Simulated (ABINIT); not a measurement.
## Workfunction calculation of Ti (part 1 of 3)

System: Ti (slab, 5 atoms in the cell).
Method: Kohn-Sham DFT of a periodic cell, PBE, JTH PAW PBE v2.0, no spin polarisation (ABINIT 10.8.3).

The structure derives from an entry of the Crystallography Open Database.

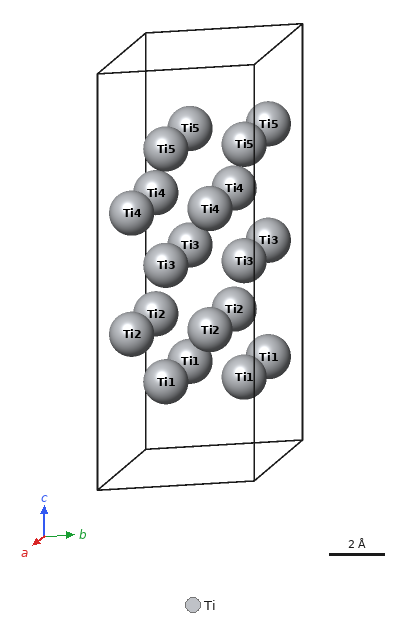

*The input geometry (spheres-only view of the 2 × 2 repeat of the cell, with the vacuum cut short, seen slightly off an axis; atoms are numbered from 1 in the order of the input). An atom can appear more than once, as a periodic image.*

The input
```
pp_dirpath "./"
pseudos "Ti.GGA_PBE-JTH.xml"

acell 3*1.0
rprim
     5.5746880236     0.0000000000     0.0000000000
    -2.7873440118     4.8278214507     0.0000000000
     0.0000000000     0.0000000000    46.0564051094
ntypat 1
znucl 22
natom 5
typat 1 1 1 1 1
xred
     0.3333333300     0.6666666700     0.3177524900
     0.6666666700     0.3333333300     0.4052148600
     0.3333333300     0.6666666700     0.5000000000
     0.6666666700     0.3333333300     0.5947851400
     0.3333333300     0.6666666700     0.6822475100
chkprim 0
chksymtnons 0
tolsym 1.0e-6

ecut 15.0
pawecutdg 30.0
pawxcdev 0

kptopt 1
ngkpt 10 10 1
nshiftk 1
shiftk 0.0 0.0 0.0

ixc 11

nband 36
occopt 3
tsmear 0.00183747

nstep 120
tolvrs 1.0e-9

iomode 3
prtwf 0
prteig 0
prtebands 0
prtvol 2
prtden 1
prtvha 1
prtvclmb 1
prtpot 1
```

Hardware: 4 threads of Arm Neoverse V2, 24 GiB of memory available, shared host.

Launch command:
```bash
mpirun --bind-to none -np 4 abinit run.abi > log 2>&1
```

What the program printed
```
.Version 10.8.3 of ABINIT
 Symmetries : space group P-6 m 2 (#187); Bravais hP (primitive hexag.)
================================================================================
 Values of the parameters that define the memory need of the present run
     intxc =       0    ionmov =       0      iscf =      17    lmnmax =      18
     lnmax =       6     mgfft =     162  mpssoang =       3    mqgrid =   11356
     natom =       5  nloc_mem =       2    nspden =       1   nspinor =       1
    nsppol =       1      nsym =      12    n1xccc =       1    ntypat =       1
    occopt =       3   xclevel =       2
       mpw =        3477          nfft =       64800          nkpt =          14
Pmy_natom=         2
 PAW method is used; the additional fine FFT grid is defined by:
   mgfftf=       240    nfftf =    216000
================================================================================
================================================================================

--------------------------------------------------------------------------------
------------- Echo of variables that govern the present computation ------------
--------------------------------------------------------------------------------
 -outvars: echo values of preprocessed input variables --------
            acell      1.0000000000E+00  1.0000000000E+00  1.0000000000E+00 Bohr
              amu      4.78800000E+01
          chkprim           0
      chksymtnons           0
             ecut      1.50000000E+01 Hartree
              ixc          11
         kptrlatt       10    0    0      0   10    0      0    0    1
          kptrlen      5.57468802E+01
            natom           5
            nband          36
            ngfft          20      20     162
          ngfftdg          30      30     240
             nkpt          14
            nstep         120
             nsym          12
           ntypat           1
           occopt           3
        pawecutdg      3.00000000E+01 Hartree
         pawxcdev           0
        prtebands           0
           prteig           0
           prtpot           1
         prtvclmb           1
           prtvha           1
           prtvol           2
            prtwf           0
            rprim      5.5746880236E+00  0.0000000000E+00  0.0000000000E+00
                      -2.7873440118E+00  4.8278214507E+00  0.0000000000E+00
                       0.0000000000E+00  0.0000000000E+00  4.6056405109E+01
          spgroup         187
           tolsym      1.00000000E-06
           tolvrs      1.00000000E-09
           tsmear      1.83747000E-03 Hartree
            typat      1  1  1  1  1
           useylm           1
           xangst     -1.4749989208E-08  1.7031820674E+00  7.7442636810E+00
                       1.4749989142E+00  8.5159103794E-01  9.8758965612E+00
                      -1.4749989208E-08  1.7031820674E+00  1.2185999992E+01
                       1.4749989142E+00  8.5159103794E-01  1.4496103422E+01
                      -1.4749989208E-08  1.7031820674E+00  1.6627736302E+01
            xcart     -2.7873439964E-08  3.2185476499E+00  1.4634537404E+01
                       2.7873439839E+00  1.6092738330E+00  1.8662739749E+01
                      -2.7873439964E-08  3.2185476499E+00  2.3028202555E+01
                       2.7873439839E+00  1.6092738330E+00  2.7393665361E+01
                      -2.7873439964E-08  3.2185476499E+00  3.1421867705E+01
             xred      3.3333333000E-01  6.6666667000E-01  3.1775249000E-01
                       6.6666666333E-01  3.3333333667E-01  4.0521486000E-01
                       3.3333333000E-01  6.6666667000E-01  5.0000000000E-01
                       6.6666666333E-01  3.3333333667E-01  5.9478514000E-01
                       3.3333333000E-01  6.6666667000E-01  6.8224751000E-01
            znucl       22.00000

================================================================================

 chkinp: Checking input parameters for consistency.

================================================================================
== DATASET  1 ==================================================================

--- !DatasetInfo
iteration_state: {dtset: 1, }
dimensions: {natom: 5, nkpt: 14, mband: 36, nsppol: 1, nspinor: 1, nspden: 1, mpw: 3477, }
cutoff_energies: {ecut:  15.0, pawecutdg:  30.0, }
electrons: {nelect:   6.00000000E+01, charge:   0.00000000E+00, occopt:   3.00000000E+00, tsmear:   1.83747000E-03, }
meta: {optdriver: 0, ionmov: 0, optcell: 0, iscf: 17, paral_kgb: 0, }
...

 Exchange-correlation functional for the present dataset will be:
  GGA: Perdew-Burke-Ernzerhof functional - ixc=11
  J.P.Perdew, K.Burke, M.Ernzerhof, PRL 77, 3865 (1996)

 Real(R)+Recip(G) space primitive vectors, cartesian coordinates (Bohr,Bohr^-1):
 R(1)=  5.5746880  0.0000000  0.0000000  G(1)=  0.1793822  0.1035664  0.0000000
 R(2)= -2.7873440  4.8278215  0.0000000  G(2)=  0.0000000  0.2071328  0.0000000
 R(3)=  0.0000000  0.0000000 46.0564051  G(3)=  0.0000000  0.0000000  0.0217125
 Unit cell volume ucvol=  1.2395436E+03 bohr^3
 Angles (23,13,12)=  9.00000000E+01  9.00000000E+01  1.20000000E+02 degrees

 Coarse grid specifications (used for wave-functions):

 getcut: wavevector=  0.0000  0.0000  0.0000  ngfft=  20  20 162
         ecut(hartree)=     15.000   => boxcut(ratio)=   2.01750

 Fine grid specifications (used for densities):

 getcut: wavevector=  0.0000  0.0000  0.0000  ngfft=  30  30 240
         ecut(hartree)=     30.000   => boxcut(ratio)=   2.11347

--- Pseudopotential description ------------------------------------------------
- pspini: atom type   1  psp file is ./Ti.GGA_PBE-JTH.xml
 Pseudopotential format is: paw10
 basis_size (lnmax)=  6 (lmn_size= 18), orbitals=   0   0   1   1   2   2
 Spheres core radius: rc_sph= 2.30802695
 Shapefunction is BESSEL type: shapef(r,l)=aa(1,l)*jl(q(1,l)*r)+aa(2,l)*jl(q(2,l)*r)
 Radius for shape functions =  2.01037111
 Compensation charge density is not taken into account in XC energy/potential

   7.64865949E+03                                ecore*ucvol(ha*bohr**3)
--------------------------------------------------------------------------------

================================================================================

--- !BeginCycle
iteration_state: {dtset: 1, }
solver: {iscf: 17, nstep: 120, nline: 4, wfoptalg: 10, }
tolerances: {tolvrs: 1.00E-09, }
...

     iter   Etot(hartree)      deltaE(h)  residm     nres2
 ETOT  1  -290.60067843408    -2.906E+02 3.706E+00 2.537E+01
 ETOT  2  -293.28303841937    -2.682E+00 6.616E-02 4.184E+01
 ETOT  3  -293.25836875223     2.467E-02 6.548E-02 2.481E+01
 ETOT  4  -293.18852533981     6.984E-02 2.371E-02 1.570E+00
 ETOT  5  -293.19073111148    -2.206E-03 1.850E-02 1.004E+00
 ETOT  6  -293.18823565254     2.495E-03 5.070E-03 2.157E-01
 ETOT  7  -293.18778491832     4.507E-04 2.898E-03 1.065E-01
 ETOT  8  -293.18681282979     9.721E-04 2.758E-03 7.272E-02
 ETOT  9  -293.18650241092     3.104E-04 8.317E-04 1.618E-02
 ETOT 10  -293.18599966361     5.027E-04 6.935E-04 9.443E-03
 ETOT 11  -293.18559918637     4.005E-04 4.484E-04 5.952E-03
 ETOT 12  -293.18536343924     2.357E-04 3.590E-04 4.263E-03
 ETOT 13  -293.18497483324     3.886E-04 1.790E-04 3.134E-03
 ETOT 14  -293.18474816583     2.267E-04 1.578E-04 2.206E-03
 ETOT 15  -293.18444626985     3.019E-04 1.061E-04 1.567E-03
 ETOT 16  -293.18432935505     1.169E-04 1.342E-04 1.397E-03
 ETOT 17  -293.18419285899     1.365E-04 9.659E-05 1.235E-03
 ETOT 18  -293.18412312228     6.974E-05 1.002E-04 1.142E-03
 ETOT 19  -293.18396648104     1.566E-04 1.272E-04 9.582E-04
 ETOT 20  -293.18388808550     7.840E-05 1.760E-04 8.650E-04
 ETOT 21  -293.18374101453     1.471E-04 1.651E-04 6.909E-04
 ETOT 22  -293.18362305767     1.180E-04 6.654E-05 5.329E-04
 ETOT 23  -293.18340913919     2.139E-04 7.816E-05 1.942E-04
 ETOT 24  -293.18338491010     2.423E-05 1.411E-04 9.380E-05
 ETOT 25  -293.18342107453    -3.616E-05 8.018E-05 1.648E-05
 ETOT 26  -293.18344873540    -2.766E-05 8.756E-05 2.342E-06
 ETOT 27  -293.18345010800    -1.373E-06 6.168E-05 1.197E-06
 ETOT 28  -293.18344918571     9.223E-07 3.453E-05 1.482E-06
 ETOT 29  -293.18345064057    -1.455E-06 4.059E-05 8.869E-07
 ETOT 30  -293.18345078076    -1.402E-07 2.417E-05 3.226E-07
 ETOT 31  -293.18345091497    -1.342E-07 2.261E-05 2.082E-07
 ETOT 32  -293.18345053718     3.778E-07 1.865E-05 2.194E-07
 ETOT 33  -293.18345098511    -4.479E-07 1.257E-05 5.872E-08
 ETOT 34  -293.18345096088     2.422E-08 1.291E-05 4.189E-08
 ETOT 35  -293.18345096529    -4.405E-09 7.027E-06 3.058E-08
 ETOT 36  -293.18345096590    -6.122E-10 7.666E-06 3.028E-08
 ETOT 37  -293.18345096084     5.061E-09 5.536E-06 3.678E-08
 ETOT 38  -293.18345100355    -4.271E-08 7.453E-06 2.187E-08
 ETOT 39  -293.18345102060    -1.705E-08 4.694E-06 1.453E-08
 ETOT 40  -293.18345104770    -2.710E-08 7.794E-06 2.587E-09
 ETOT 41  -293.18345104904    -1.341E-09 3.313E-06 2.171E-09
 ETOT 42  -293.18345105150    -2.458E-09 8.108E-06 8.979E-10

 At SCF step   42       nres2   =  8.98E-10 < tolvrs=  1.00E-09 =>converged.

 Cartesian components of stress tensor (hartree/bohr^3)
  sigma(1 1)=  6.39164204E-06  sigma(3 2)=  0.00000000E+00
  sigma(2 2)=  6.39163359E-06  sigma(3 1)=  0.00000000E+00
  sigma(3 3)= -4.67532013E-05  sigma(2 1)=  0.00000000E+00

--- !ResultsGS
iteration_state: {dtset: 1, }
comment   : Summary of ground state results
lattice_vectors:
- [  5.5746880,   0.0000000,   0.0000000, ]
- [ -2.7873440,   4.8278215,   0.0000000, ]
- [  0.0000000,   0.0000000,  46.0564051, ]
lattice_lengths: [   5.57469,    5.57469,   46.05641, ]
lattice_angles: [ 90.000,  90.000, 120.000, ] # degrees, (23, 13, 12)
lattice_volume:   1.2395436E+03
convergence: {deltae: -2.458E-09, res2:  8.979E-10, residm:  8.108E-06, diffor: null, }
etotal    :  -2.93183451E+02
entropy   :   0.00000000E+00
fermie    :   5.23139410E-02
cartesian_stress_tensor: # hartree/bohr^3
- [  6.39164204E-06,   0.00000000E+00,   0.00000000E+00, ]
- [  0.00000000E+00,   6.39163359E-06,   0.00000000E+00, ]
- [  0.00000000E+00,   0.00000000E+00,  -4.67532013E-05, ]
pressure_GPa:   3.3314E-01
xred      :
- [  3.3333E-01,   6.6667E-01,   3.1775E-01, Ti]
- [  6.6667E-01,   3.3333E-01,   4.0521E-01, Ti]
- [  3.3333E-01,   6.6667E-01,   5.0000E-01, Ti]
- [  6.6667E-01,   3.3333E-01,   5.9479E-01, Ti]
- [  3.3333E-01,   6.6667E-01,   6.8225E-01, Ti]
cartesian_forces: # hartree/bohr
- [  6.18256281E-28,  -1.78475215E-27,  -2.13563748E-03, ]
- [  2.16389698E-27,   8.92376075E-28,  -1.99964064E-03, ]
- [ -4.01866583E-27,   8.92376075E-28,  -1.73472348E-19, ]
- [  2.16389698E-27,   8.92376075E-28,   1.99964064E-03, ]
- [ -9.27384422E-28,  -8.92376075E-28,   2.13563748E-03, ]
force_length_stats: {min:   1.73472348E-19, max:   2.13563748E-03, mean:   1.65411125E-03, }
...

 Integrated electronic density in atomic spheres:
 ------------------------------------------------
 Atom  Sphere_radius  Integrated_density
    1        2.30803         10.16273854
    2        2.30803         10.21385938
    3        2.30803         10.15891100
    4        2.30803         10.21385938
    5        2.30803         10.16273854

================================================================================

 ----iterations are completed or convergence reached----

 Mean square residual over all n,k,spin=   49.758E-09; max=  81.081E-07
   0.0000  0.0000  0.0000    1  1.13738E-06 kpt; spin; max resid(k); each band:
  2.50E-14 2.62E-14 7.80E-15 4.88E-15 5.43E-15 1.43E-14 1.63E-14 1.03E-14
  1.78E-15 1.78E-15 1.48E-15 1.26E-15 6.72E-15 2.41E-15 2.41E-15 3.41E-15
  9.75E-16 9.03E-16 2.25E-15 2.25E-15 4.90E-14 1.32E-13 1.87E-13 1.09E-13
  4.65E-14 2.57E-12 2.09E-12 3.49E-08 1.72E-13 4.44E-10 8.30E-08 2.82E-14
  2.63E-09 1.35E-14 1.14E-06 1.74E-11
   0.1000  0.0000  0.0000    1  2.25984E-06 kpt; spin; max resid(k); each band:
  2.66E-14 2.61E-14 7.14E-15 5.10E-15 6.68E-15 1.35E-14 1.66E-14 9.40E-15
  8.46E-15 3.83E-15 2.25E-15 1.19E-15 7.82E-15 6.78E-15 2.78E-15 3.79E-15
  3.49E-15 3.15E-15 9.62E-16 2.47E-15 3.49E-14 1.15E-13 1.28E-13 1.20E-13
  6.28E-14 3.07E-12 1.74E-12 3.67E-12 2.01E-12 2.24E-12 9.26E-12 8.73E-11
  1.25E-09 3.67E-10 5.93E-07 2.26E-06
   0.2000  0.0000  0.0000    1  2.75945E-06 kpt; spin; max resid(k); each band:
  2.54E-14 2.76E-14 5.95E-15 5.31E-15 5.35E-15 1.45E-14 1.48E-14 9.38E-15
  1.33E-14 1.05E-14 5.95E-15 2.85E-15 1.79E-15 5.53E-15 3.52E-15 4.67E-15
  5.78E-15 5.04E-15 1.39E-15 2.97E-15 1.85E-14 5.35E-14 6.67E-14 1.44E-13
  2.58E-14 1.72E-13 4.30E-13 3.56E-13 9.38E-13 1.39E-12 6.67E-13 8.06E-13
  1.89E-09 6.60E-07 6.43E-08 2.76E-06
   0.3000  0.0000  0.0000    1  8.10807E-06 kpt; spin; max resid(k); each band:
  2.52E-14 2.43E-14 4.60E-15 3.96E-15 3.90E-15 1.36E-14 1.41E-14 1.47E-14
  2.36E-14 2.46E-14 1.00E-14 2.81E-15 2.43E-15 8.67E-15 7.37E-15 4.21E-15
  7.06E-15 4.78E-15 1.71E-15 3.13E-15 1.16E-14 2.18E-14 3.25E-14 4.03E-14
  1.07E-14 6.92E-15 8.66E-14 1.05E-13 1.55E-14 2.88E-13 2.53E-13 1.72E-13
  8.18E-13 8.01E-10 1.37E-07 8.11E-06
   0.4000  0.0000  0.0000    1  1.07902E-06 kpt; spin; max resid(k); each band:
  2.67E-14 2.56E-14 2.87E-15 3.65E-15 3.71E-15 2.78E-14 4.20E-14 1.60E-14
  2.52E-14 1.38E-14 2.04E-14 4.92E-15 2.63E-15 1.76E-14 7.94E-15 5.08E-15
  6.70E-15 8.13E-15 1.88E-15 4.45E-15 7.70E-15 9.71E-15 1.15E-14 9.22E-15
  7.51E-15 4.81E-15 2.10E-14 2.52E-14 8.52E-15 1.17E-13 1.21E-13 2.31E-14
  6.34E-12 4.21E-11 1.06E-07 1.08E-06
   0.5000  0.0000  0.0000    1  2.28983E-07 kpt; spin; max resid(k); each band:
  2.89E-14 2.78E-14 1.92E-15 3.81E-15 4.18E-15 2.84E-14 4.76E-14 1.21E-14
  1.54E-14 1.57E-14 1.74E-14 5.11E-15 2.68E-15 1.99E-14 1.43E-14 5.30E-15
  8.01E-15 8.66E-15 1.94E-15 4.73E-15 3.11E-15 5.79E-15 5.96E-15 7.22E-15
  9.30E-15 3.62E-15 9.54E-15 1.05E-14 4.27E-15 5.85E-14 5.24E-14 1.68E-14
  6.36E-15 7.38E-13 1.52E-09 2.29E-07
   0.1000  0.1000  0.0000    1  3.30297E-06 kpt; spin; max resid(k); each band:
  2.65E-14 2.75E-14 6.36E-15 5.50E-15 5.88E-15 1.42E-14 1.60E-14 9.20E-15
  1.13E-14 7.45E-15 7.95E-15 2.40E-15 9.18E-15 6.80E-15 6.48E-15 4.06E-15
  5.05E-15 4.24E-15 2.60E-15 2.71E-15 2.21E-14 7.23E-14 8.40E-14 1.46E-13
  4.13E-14 4.10E-13 6.66E-13 6.19E-13 1.00E-12 7.91E-13 3.15E-12 7.31E-13
  1.47E-11 6.19E-09 8.20E-08 3.30E-06
   0.2000  0.1000  0.0000    1  1.06319E-06 kpt; spin; max resid(k); each band:
  2.48E-14 2.41E-14 5.32E-15 4.57E-15 4.30E-15 1.23E-14 1.39E-14 9.71E-15
  1.72E-14 1.40E-14 9.47E-15 9.73E-15 4.17E-15 8.63E-15 4.98E-15 6.58E-15
  6.02E-15 4.36E-15 3.31E-15 3.72E-15 1.54E-14 3.66E-14 4.65E-14 6.20E-14
  1.36E-14 2.02E-14 1.65E-13 2.03E-13 1.21E-14 2.85E-13 2.47E-13 2.99E-13
  2.70E-13 1.69E-09 2.97E-09 1.06E-06
   0.3000  0.1000  0.0000    1  6.61613E-08 kpt; spin; max resid(k); each band:
  2.36E-14 2.40E-14 3.43E-15 3.59E-15 3.43E-15 1.65E-14 1.92E-14 1.94E-14
  3.86E-14 2.38E-14 1.28E-14 9.23E-15 6.39E-15 1.19E-14 4.50E-15 9.32E-15
  6.04E-15 7.23E-15 3.41E-15 4.70E-15 9.07E-15 1.40E-14 1.64E-14 1.46E-14
  8.61E-15 7.70E-15 3.66E-14 4.73E-14 8.60E-15 1.46E-13 1.34E-13 2.53E-14
  8.45E-14 2.06E-10 6.62E-08 2.45E-08
   0.4000  0.1000  0.0000    1  5.35033E-08 kpt; spin; max resid(k); each band:
  2.52E-14 2.43E-14 1.84E-15 3.63E-15 3.46E-15 5.14E-14 5.83E-14 1.78E-14
  1.47E-14 1.55E-14 1.76E-14 8.55E-15 7.33E-15 2.01E-14 4.34E-15 1.42E-14
  8.71E-15 9.54E-15 3.54E-15 5.07E-15 4.49E-15 6.93E-15 9.18E-15 6.48E-15
  8.14E-15 4.67E-15 1.14E-14 1.47E-14 6.24E-15 4.94E-14 4.91E-14 2.22E-14
  5.70E-14 8.96E-14 7.90E-09 5.35E-08
   0.2000  0.2000  0.0000    1  3.11050E-06 kpt; spin; max resid(k); each band:
  2.35E-14 2.31E-14 3.95E-15 3.76E-15 3.42E-15 1.44E-14 1.54E-14 1.37E-14
  3.24E-14 1.73E-14 1.28E-14 1.63E-14 6.56E-15 1.49E-14 1.38E-14 8.52E-15
  4.65E-15 5.91E-15 4.37E-15 6.39E-15 1.02E-14 1.61E-14 1.93E-14 1.41E-14
```

Run time: the ABINIT run behind this took 74 s on 4 MPI ranks of Arm Neoverse V2. The machine was shared, so the time is rough.
